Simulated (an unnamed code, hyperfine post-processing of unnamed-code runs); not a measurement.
# 17O NMR of paramagnetic MnO2

Aim: the shifts that the unpaired electrons of Mn give to the NMR lines of 17O in MnO2 at 320 K.

Method: DFT, PBEsol+U, plane-wave PAW, default files (PAW set soft_2), collinear spin, scalar-relativistic, in the unnamed code.

## Step 1: Set-up

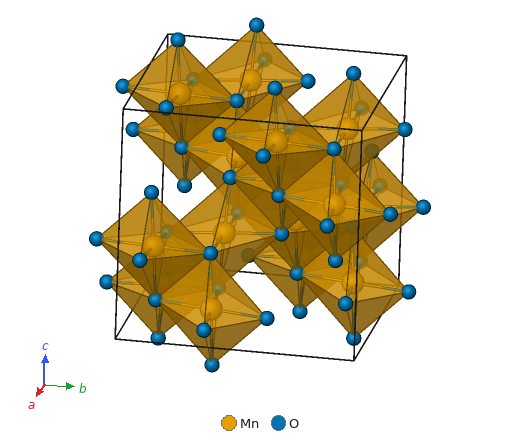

The starting structure, seen slightly off an axis (manganese orange, oxygen blue). This picture shows the conventional cell, with its axes. Some periodic images of atoms are drawn too.

The cell is a computed entry of the Materials Project; it need not be the form that is stable at ambient conditions. The atoms were relaxed beforehand at this level of theory at fixed cell, with all moments parallel.

## Step 2: The ferromagnetic state

With all Mn moments parallel, the spin density at each nucleus is that of the fully magnetised paramagnet. A Hubbard U holds the open shell closer to the ion than the plain functional does, which changes how much spin reaches the ligands.

input.yaml

```yaml
crystal:
  lattice:
    - [0.0, 4.0199925062, 4.0199925062]
    - [4.0199925062, 0.0, 4.0199925062]
    - [4.0199925062, 4.0199925062, 0.0]
  atoms:
    - { symbol: Mn, position: [0.125, 0.125, 0.125], spin: 3.0 }
    - { symbol: Mn, position: [0.125, 0.125, 0.625], spin: 3.0 }
    - { symbol: Mn, position: [0.625, 0.125, 0.125], spin: 3.0 }
    - { symbol: Mn, position: [0.125, 0.625, 0.125], spin: 3.0 }
    - { symbol: O, position: [0.3612041873, 0.3612041873, 0.3612041873] }
    - { symbol: O, position: [0.3612041873, 0.3612041873, 0.9163874381] }
    - { symbol: O, position: [0.9163874381, 0.3612041873, 0.3612041873] }
    - { symbol: O, position: [0.3612041873, 0.9163874381, 0.3612041873] }
    - { symbol: O, position: [0.8887958127, 0.8887958127, 0.3336125619] }
    - { symbol: O, position: [0.8887958127, 0.8887958127, 0.8887958127] }
    - { symbol: O, position: [0.8887958127, 0.3336125619, 0.8887958127] }
    - { symbol: O, position: [0.3336125619, 0.8887958127, 0.8887958127] }
magnetization:
  spin_polarized: true
kpoints:
  mp_grid: { grid: [5, 5, 5] }
scf:
  lower_state_search: "off"
  occupations: { method: fermi_dirac, width: 0.02 }
hamiltonian:
  xc: pbesol
  hubbard: [{ species: Mn, l: d, u_eff: 3.9 }]
output:
  efg:
    contact_densities: true
    quadrupole_moments_barn: { Mn: 0.33, O: -0.02558 }
  forces: false
  write_density: true
  write_potential: true
  elf: true
  volumetric_format: npy
```

Started as:

```bash
$ dft run input.yaml --threads 4 --pin off --max-ram 8192MiB --backend cpu --events-out ev --progress --plain --runs-dir out
```

Numbers of over 12 decimals in the logs are rounded to 6 here.

The program printed:

```text
[a pick of lines, long numbers rounded; other set-up, energy and force rows are left out]
Functional definition: PBEsol
Crystal: 12 atoms, lattice volume = 129.929 Å³
Basis set: ecut = 420 eV, 2637 PW (Γ)
Symmetry: 48 space group operations
Magnetic group: BNS 227.128 (UNI 1630), of the structure as read, at distance tolerance 5.1e-5 Å
k-points: 10 of 125
Functional: x = pbesol(κ = 0.804, μ = 0.123457), c = pbesol(β = 0.046)
SCF iter   1: F=—  HF=-19957.964628 eV  |F-HF|=—  |Δ(HF+E_count)|=         —  Δρ=1.54e-1 (↑1.54e-1 ↓1.20e-1)  dr2=1.06e2  dr2_m=7.89e-1  M=11.145 μB ∫|m|=11.608 μB  β_m=0.30  ethr=3.10e-3  ⟨swp⟩=7.5  Hψ=5604  notcnv=0
preconditioner: auto → Kerker (q_TF=auto, 2.646 Å⁻¹)  [metal: Δε(μ)=0.005 eV  Ē_g=10.495 eV  σ=0.020 eV  W_gap=0.06  n_scr=50 (ndim 8)  ℏωp=28.4 eV  f_vac=0.089  D(μ)=10.25/eV (n_scr^D=112)]
SCF iter   2: F=—  HF=-19950.185595 eV  |F-HF|=—  |Δ(HF+E_count)|=    7.78e0  Δρ=7.71e-2 (↑4.33e-2 ↓7.71e-2)  dr2=8.98e0  dr2_m=1.72e0  M=12.000 μB ∫|m|=13.796 μB  β_m=0.30  ethr=3.10e-3  ⟨swp⟩=3.5  Hψ=3310  notcnv=0  defer=160
preconditioner: auto → Resta (q_TF=auto, 2.646 Å⁻¹)  ε∞=7.0  [insulator: Δε(μ)=1.642 eV  Ē_g=11.590 eV  σ=0.020 eV  W_gap=1.00  n_scr=50 (ndim 8)  ℏωp=28.4 eV  f_vac=0.078  D(μ)=0.00/eV (n_scr^D=0)  ε∞_Penn≈7.0]
SCF iter   3: F=—  HF=-19950.162729 eV  |F-HF|=—  |Δ(HF+E_count)|=   2.29e-2  Δρ=3.59e-2 (↑3.51e-2 ↓3.59e-2)  dr2=2.57e0  dr2_m=1.12e0  M=12.000 μB ∫|m|=13.868 μB  β_m=0.40  ethr=3.10e-3  ⟨swp⟩=3.5  Hψ=2760  notcnv=0  defer=160
SCF iter   4: F=—  HF=-19950.760969 eV  |F-HF|=—  |Δ(HF+E_count)|=   5.98e-1  Δρ=2.81e-2 (↑1.67e-2 ↓2.81e-2)  dr2=1.36e0  dr2_m=2.96e-1  M=12.000 μB ∫|m|=13.914 μB  β_m=0.56  ethr=2.38e-3  ⟨swp⟩=2.2  Hψ=1744  notcnv=0  defer=160
SCF iter   5: F=—  HF=-19951.022689 eV  |F-HF|=—  |Δ(HF+E_count)|=   2.62e-1  Δρ=5.80e-3 (↑5.80e-3 ↓3.22e-3)  dr2=9.79e-2  dr2_m=7.30e-3  M=12.000 μB ∫|m|=13.906 μB  β_m=0.78  ethr=1.26e-3  ⟨swp⟩=3.4  Hψ=2512  notcnv=0  defer=160
SCF iter   6: F=—  HF=-19951.038508 eV  |F-HF|=—  |Δ(HF+E_count)|=   1.58e-2  Δρ=2.45e-3 (↑1.46e-3 ↓2.45e-3)  dr2=2.19e-2  dr2_m=4.63e-4  M=12.000 μB ∫|m|=13.799 μB  β_m=0.89  ethr=9.07e-5  ⟨swp⟩=2.5  Hψ=2257  notcnv=0  defer=160
SCF iter   7: F=—  HF=-19951.044007 eV  |F-HF|=—  |Δ(HF+E_count)|=   5.50e-3  Δρ=1.03e-3 (↑1.03e-3 ↓8.52e-4)  dr2=4.89e-3  dr2_m=4.65e-5  M=12.000 μB ∫|m|=13.776 μB  β_m=0.80  ethr=2.03e-5  ⟨swp⟩=2.0  Hψ=2169  notcnv=0  defer=160
SCF iter   8: F=—  HF=-19951.044464 eV  |F-HF|=—  |Δ(HF+E_count)|=   4.57e-4  Δρ=3.64e-4 (↑3.64e-4 ↓2.21e-4)  dr2=3.93e-4  dr2_m=5.32e-5  M=12.000 μB ∫|m|=13.755 μB  β_m=0.90  ethr=4.53e-6  ⟨swp⟩=2.0  Hψ=2118  notcnv=0  defer=160
SCF iter   9: F=—  HF=-19951.044951 eV  |F-HF|=—  |Δ(HF+E_count)|=   4.87e-4  Δρ=2.03e-4 (↑2.03e-4 ↓1.07e-4)  dr2=9.07e-5  dr2_m=3.97e-6  M=12.000 μB ∫|m|=13.741 μB  β_m=0.95  ethr=3.64e-7  ⟨swp⟩=2.0  Hψ=2032  notcnv=0  defer=160
SCF iter  10: F=—  HF=-19951.044970 eV  |F-HF|=—  |Δ(HF+E_count)|=   1.89e-5  Δρ=2.43e-5 (↑1.86e-5 ↓2.43e-5)  dr2=1.97e-6  dr2_m=6.69e-8  M=12.000 μB ∫|m|=13.738 μB  β_m=0.98  ethr=8.40e-8  ⟨swp⟩=2.0  Hψ=1940  notcnv=0  defer=160
iter 11 met the thresholds in force, and the SCF goes on: an eigenvalue changes by 0.16 meV, over its tolerance of 0.07 meV (output.eigenvalues, Limitations)
SCF iter  11: F=-19951.044972 eV  HF=-19951.044972 eV  |F-HF|=8.94e-8  |Δ(HF+E_count)|=   1.34e-6  Δρ=5.85e-6 (↑3.58e-6 ↓5.85e-6)  dr2=8.80e-8  dr2_m=3.10e-9  M=12.000 μB ∫|m|=13.737 μB  β_m=0.99  ethr=9.26e-11  ⟨swp⟩=10.7  Hψ=5948  notcnv=0
iter 12 met the thresholds in force, and the SCF goes on: an eigenvalue changes by 0.72 meV, over its tolerance of 0.50 meV (output.eigenvalues, Limitations)
SCF iter  12: F=-19951.044972 eV  HF=-19951.044972 eV  |F-HF|=5.08e-8  |Δ(HF+E_count)|=   1.26e-7  Δρ=5.29e-6 (↑5.29e-6 ↓3.08e-6)  dr2=8.05e-8  dr2_m=1.75e-9  M=12.000 μB ∫|m|=13.737 μB  β_m=1.00  ethr=8.15e-11  ⟨swp⟩=1.5  Hψ=3710  notcnv=0
SCF iter  13: F=-19951.044970 eV  HF=-19951.044972 eV  |F-HF|=2.03e-6  |Δ(HF+E_count)|=   3.24e-7  Δρ=2.36e-5 (↑2.36e-5 ↓1.84e-5)  dr2=2.15e-6  dr2_m=1.38e-8  M=12.000 μB ∫|m|=13.737 μB  β_m=1.00  ethr=7.46e-11  ⟨swp⟩=3.0  Hψ=2578  notcnv=0  κ⁻¹=1.0e0(r=1)
SCF iter  14: F=-19951.044972 eV  HF=-19951.044972 eV  |F-HF|=6.11e-10  |Δ(HF+E_count)|=   3.15e-7  Δρ=6.04e-7 (↑6.04e-7 ↓4.35e-7)  dr2=1.48e-9  dr2_m=1.89e-11  M=12.000 μB ∫|m|=13.737 μB  ethr=7.46e-11  ⟨swp⟩=1.9  Hψ=4259  notcnv=0
SCF 1 converged in 14 iterations: F = -19951.044972 eV  dr2 = 1.48e-9
SCF converged after 14 iterations
an eigenvalue changed by more than its tolerance at an iteration that met the thresholds in force, so the SCF went on 2 times, its first undamped step at iteration 12: the last check found none over its tolerance
Magnetization: 12.0000 μB (60.0000 up, 48.0000 down)
Absolute magnetization: 13.7415 μB (∫|ρ↑−ρ↓|, with the PAW one-centre terms)
Per-site moments (μB) at R_I (Å): [(2.754088, 0.786037), (2.754088, 0.786037), (2.754088, 0.786037), (2.754088, 0.786037), (-0.092929, 0.786037), (-0.092929, 0.786037), (-0.092929, 0.786037), (-0.092929, 0.786037), (-0.092929, 0.786037), (-0.092929, 0.786037), (-0.092929, 0.786037), (-0.092929, 0.786037)]
Free energy (F): -19951.044972 eV
Fermi energy:    8.110786 eV
--- PAW observables at the nuclei: V_zz in 10²¹ V/m², potentials from the cell's mean, atoms counted from 1 ---
  atom   1  Mn V_zz =    -2.503646   η = 0.0000   by run symmetry: allowed   C_q = -19.9775 MHz
            electrostatic potential = -3025.503626 V   contact ρ = 87598.037584 e/Å³   contact ρ_s (e/Å³): all electrons -1.056843, valence +5.966804
  atom   2  Mn V_zz =    -2.503646   η = 0.0000   by run symmetry: allowed   C_q = -19.9775 MHz
            electrostatic potential = -3025.503626 V   contact ρ = 87598.037584 e/Å³   contact ρ_s (e/Å³): all electrons -1.056843, valence +5.966804
  atom   3  Mn V_zz =    -2.503646   η = 0.0000   by run symmetry: allowed   C_q = -19.9775 MHz
            electrostatic potential = -3025.503626 V   contact ρ = 87598.037584 e/Å³   contact ρ_s (e/Å³): all electrons -1.056843, valence +5.966804
  atom   4  Mn V_zz =    -2.503646   η = 0.0000   by run symmetry: allowed   C_q = -19.9775 MHz
            electrostatic potential = -3025.503626 V   contact ρ = 87598.037584 e/Å³   contact ρ_s (e/Å³): all electrons -1.056843, valence +5.966804
  atom   5  O  V_zz =    -3.254731   η = 0.0000   by run symmetry: allowed   C_q = +2.0131 MHz
            electrostatic potential = -622.082829 V   contact ρ = 2145.658739 e/Å³   contact ρ_s (e/Å³): all electrons +0.300964, valence +0.117078
  atom   6  O  V_zz =    -3.254731   η = 0.0000   by run symmetry: allowed   C_q = +2.0131 MHz
            electrostatic potential = -622.082829 V   contact ρ = 2145.658739 e/Å³   contact ρ_s (e/Å³): all electrons +0.300964, valence +0.117078
  atom   7  O  V_zz =    -3.254731   η = 0.0000   by run symmetry: allowed   C_q = +2.0131 MHz
            electrostatic potential = -622.082829 V   contact ρ = 2145.658739 e/Å³   contact ρ_s (e/Å³): all electrons +0.300964, valence +0.117078
  atom   8  O  V_zz =    -3.254731   η = 0.0000   by run symmetry: allowed   C_q = +2.0131 MHz
            electrostatic potential = -622.082829 V   contact ρ = 2145.658739 e/Å³   contact ρ_s (e/Å³): all electrons +0.300964, valence +0.117078
  atom   9  O  V_zz =    -3.254731   η = 0.0000   by run symmetry: allowed   C_q = +2.0131 MHz
            electrostatic potential = -622.082829 V   contact ρ = 2145.658739 e/Å³   contact ρ_s (e/Å³): all electrons +0.300964, valence +0.117078
  atom  10  O  V_zz =    -3.254731   η = 0.0000   by run symmetry: allowed   C_q = +2.0131 MHz
            electrostatic potential = -622.082829 V   contact ρ = 2145.658739 e/Å³   contact ρ_s (e/Å³): all electrons +0.300964, valence +0.117078
  atom  11  O  V_zz =    -3.254731   η = 0.0000   by run symmetry: allowed   C_q = +2.0131 MHz
            electrostatic potential = -622.082829 V   contact ρ = 2145.658739 e/Å³   contact ρ_s (e/Å³): all electrons +0.300964, valence +0.117078
  atom  12  O  V_zz =    -3.254731   η = 0.0000   by run symmetry: allowed   C_q = +2.0131 MHz
            electrostatic potential = -622.082829 V   contact ρ = 2145.658739 e/Å³   contact ρ_s (e/Å³): all electrons +0.300964, valence +0.117078
--- Band table (eV; the first three rows and the last of 20) ---
  k-point 0 ↑: bands = ["-73.9059", "-73.8867", "-73.8867", "-73.8867", "-42.8630", "-42.7618", "-42.7618", "-42.7618", "-42.7188", "-42.7188", "-42.6636", "-42.6636", "-42.6636", "-42.6568", "-42.6568", "-42.6568", "-11.6240", "-9.9792", "-9.9270", "-9.9270", "-9.9270", "-9.4133", "-9.4133", "-9.4133", "-0.5280", "0.3406", "0.3406", "0.3406", "1.0098", "1.0098", "2.3101", "2.3101", "2.3101", "2.7796", "2.7796", "2.7 [...]
  k-point 1 ↑: bands = ["-73.9044", "-73.8877", "-73.8865", "-73.8865", "-42.8519", "-42.7589", "-42.7566", "-42.7566", "-42.7168", "-42.7168", "-42.6716", "-42.6700", "-42.6700", "-42.6636", "-42.6579", "-42.6579", "-11.5160", "-10.1430", "-9.8964", "-9.8964", "-9.8624", "-9.4715", "-9.4491", "-9.4491", "-0.3411", "0.4972", "0.4972", "0.5574", "1.0568", "1.0568", "2.2665", "2.2665", "2.2775", "2.3077", "2.4757", "2. [...]
  k-point 2 ↑: bands = ["-73.9015", "-73.8898", "-73.8863", "-73.8863", "-42.8314", "-42.7476", "-42.7476", "-42.7456", "-42.7076", "-42.7076", "-42.7066", "-42.6881", "-42.6881", "-42.6636", "-42.6584", "-42.6584", "-11.2758", "-10.4192", "-9.8336", "-9.8336", "-9.8249", "-9.5505", "-9.5203", "-9.5203", "0.0657", "0.7929", "0.7929", "0.9890", "1.2638", "1.2638", "1.6363", "1.7970", "1.7970", "2.2267", "2.5237", "2.5 [...]
  k-point 9 ↓: bands = ["-70.3817", "-70.3760", "-70.3675", "-70.3673", "-39.4868", "-39.4388", "-39.3664", "-39.3639", "-39.2416", "-39.2374", "-39.2248", "-39.2162", "-39.2063", "-39.1989", "-39.1880", "-39.1815", "-11.0353", "-10.6663", "-9.8598", "-9.8288", "-9.7184", "-9.6248", "-9.6212", "-9.6193", "2.6374", "2.6898", "2.7201", "2.8202", "2.9279", "2.9991", "3.1266", "3.1596", "3.4033", "3.6741", "3.7740", "3.8 [...]
Occupation matrices written to <dir>
```

It took 6.2 s on 4 threads of Arm Neoverse V2, shared host; peak memory 0.71 GiB; 22 s of CPU time.

The cell holds 12.00 μB on 4 Mn, so S = 1.50. The contact field is B = (2μ₀/3) μB ρ_s, 7.769 T for 1 e/Å³, and A_iso = γB/(2πS) sums over all ions. The valence part leaves out the polarisation of the shells that the files keep in the core (H has none; for Li and Na most or all inner electrons count as valence):

```csv
site,atom,atoms in cell,links to Mn,field (T),valence part (T),A_iso (MHz)
O,5,8,bonded to 3 Mn at 1.91 Å,2.34,0.910,-9.00
```

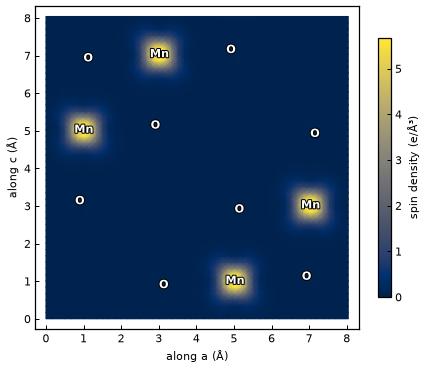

Spin density in the ac plane of the conventional cell at fractional y = 0.125, with atoms of Mn and O within 0.2 Å of it.

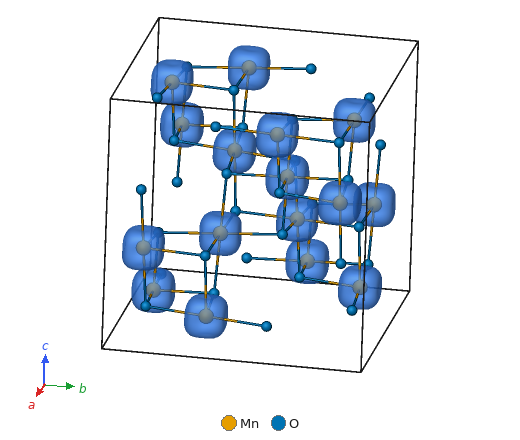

Surface of spin density = 0.5 e/Å³, which holds about 70 % of the integral of its size.

## Step 3: Spin flips

Above the ordering point the moments are not free: their couplings set the Weiss constant, which scales every shift. Reversing one ion measures these couplings, and shows at once how much of each shift that ion sends.

input.yaml, as its differences from that of step 2:

```diff
@@ -6,6 +6,6 @@
   atoms:
-    - { symbol: Mn, position: [0.125, 0.125, 0.125], spin: 3.0 }
-    - { symbol: Mn, position: [0.125, 0.125, 0.625], spin: 3.0 }
-    - { symbol: Mn, position: [0.625, 0.125, 0.125], spin: 3.0 }
-    - { symbol: Mn, position: [0.125, 0.625, 0.125], spin: 3.0 }
+    - { symbol: Mn, position: [0.125, 0.125, 0.125], spin: -2.8 }
+    - { symbol: Mn, position: [0.125, 0.125, 0.625], spin: 2.8 }
+    - { symbol: Mn, position: [0.625, 0.125, 0.125], spin: 2.8 }
+    - { symbol: Mn, position: [0.125, 0.625, 0.125], spin: 2.8 }
     - { symbol: O, position: [0.3612041873, 0.3612041873, 0.3612041873] }
@@ -33,5 +33 @@
   forces: false
-  write_density: true
-  write_potential: true
-  elf: true
-  volumetric_format: npy
```

The program printed:

```text
[a pick of lines, long numbers rounded; other set-up, energy and force rows are left out]
[...]
atom   1  Mn V_zz =    -1.930206   η = 0.0000   by run symmetry: allowed   C_q = -15.4018 MHz
[...]
atom   2  Mn V_zz =    -2.208032   η = 0.1156   by run symmetry: allowed   C_q = -17.6187 MHz
[...]
atom   3  Mn V_zz =    -2.208032   η = 0.1156   by run symmetry: allowed   C_q = -17.6187 MHz
[...]
atom   4  Mn V_zz =    -2.208032   η = 0.1156   by run symmetry: allowed   C_q = -17.6187 MHz
[...]
atom   5  O  V_zz =    -3.339197   η = 0.0000   by run symmetry: allowed   C_q = +2.0654 MHz
[...]
atom   6  O  V_zz =    -3.432057   η = 0.0377   by run symmetry: allowed   C_q = +2.1228 MHz
[...]
atom   7  O  V_zz =    -3.432057   η = 0.0377   by run symmetry: allowed   C_q = +2.1228 MHz
[...]
atom   8  O  V_zz =    -3.432057   η = 0.0377   by run symmetry: allowed   C_q = +2.1228 MHz
[...]
atom   9  O  V_zz =    -3.432057   η = 0.0377   by run symmetry: allowed   C_q = +2.1228 MHz
[...]
atom  10  O  V_zz =    -3.339197   η = 0.0000   by run symmetry: allowed   C_q = +2.0654 MHz
[...]
atom  11  O  V_zz =    -3.432057   η = 0.0377   by run symmetry: allowed   C_q = +2.1228 MHz
[...]
atom  12  O  V_zz =    -3.432057   η = 0.0377   by run symmetry: allowed   C_q = +2.1228 MHz
[...]
Occupation matrices written to <dir>
```

Wall time 12 s (4 threads); peak memory 0.8 GiB; 47 s of CPU time.

The parallel state has -19951.0450 eV at zero smearing. Each flip reverses one ion with all its periodic images. It gives an energy and, by half the change of the contact field, the share of that set of ions in each shift at 320 K (ppm; atoms of one site can get unlike shares):

```csv
atom reversed,energy (eV),change (meV),O
Mn1,-19950.9074,137.5,173 / 2730
```

In mean-field theory Θ = ΔE (S + 1) / (6 S k_B): Θ = 443 K. Couplings between an ion and its own images are missing, but in this cell they lie beyond the nearest magnetic neighbours. Θ = 0 is used for the shifts.

## Step 4: Cost against result

Spin transfer to the ligands hangs on how far the functional delocalises the open shell, so other levels show how much the fields depend on it.

Contact fields (T) with all moments parallel; times on 4 threads of Arm Neoverse V2, shared host. B3LYP ran on a 4×4×4 mesh, against 5×5×5 for the first row.

```csv
level,moment (μB),time,O
PBEsol +U Mn 3.9 eV,12.00,6.2 s,2.34
PBEsol,12.00,4.6 s,2.63
PBEsol +U Mn 3 eV,12.00,5.3 s,2.37
B3LYP,12.00,38 s,2.38
```

## Step 5: Shifts at temperature

The shift is δ = B · g μB (S + 1) / (3 k_B (T − Θ)) with g = 2; at 320 K and Θ = 0 K one tesla gives 3499 ppm. The anisotropy is a sum over point dipoles on the Mn ions, scaled alike; on atoms bound to Mn, spin in their own p shell adds an anisotropy that this leaves out.

```csv
site,nucleus,δ_iso (ppm),reduced anisotropy (ppm),asymmetry
O,17O,8180,-820,0.00
```

The reduced anisotropy is δ_zz − δ_iso, with zz the principal value farthest from δ_iso. The Weiss constant adds its own doubt: exchange couplings from semilocal functionals with a U can miss even their sign, and a Θ lower by 100 K would lower every shift by 24 %.

## Step 6: Summary of results

- spin of Mn: 1.50
- Weiss constant, mean field (rough, not used): 443 K
- 17O contact shift at 320 K, Θ = 0 K: 8180 ppm

At 320 K the Mn moments shift 17O on O by 8180 ppm, scaled with a pure Curie law. No measured Weiss constant is at hand, and the one from single flips is too rough to scale with, so the shifts are given for a pure Curie law; the couplings found are strong, so their size is uncertain by a factor of two or more. Over the levels shown that keep the moment, the field at O runs from 2.34 T (PBEsol +U Mn 3.9 eV) to 2.63 T (PBEsol). 2 further runs of this session (trial settings, or flips that did not finish) are not shown. All this holds only well above the ordering temperature and the strongest exchange, neither of which is computed. The orbital (chemical) shift and the pseudocontact shift from g anisotropy are not included. Couplings this strong may order the moments above this temperature, where no paramagnetic shift is seen. For anions bound to the magnetic ion the point-dipole anisotropy lacks the spin in their own p orbitals, and their lines are broad and relax fast. On O total and valence fields differ by over a quarter of the total (by up to 0.61 times the total); that core part hangs on the functional and on the program's treatment of the cores, and where it exceeds the total neither size nor sign of the shift is settled. The dipole sum is for a spherical crystallite; bulk susceptibility, which broadens real lines, and quadrupolar couplings are left out.

[Logs are printed without paths, hosts, clocks, repeated set-up lines and the standing remarks that a program may print on its own settings, such as how far it seeks lower states.]

[Hosts, paths, dates, database ids (printed as entryN), source tags and the programs' standing remarks are cut or masked in the printed files.]
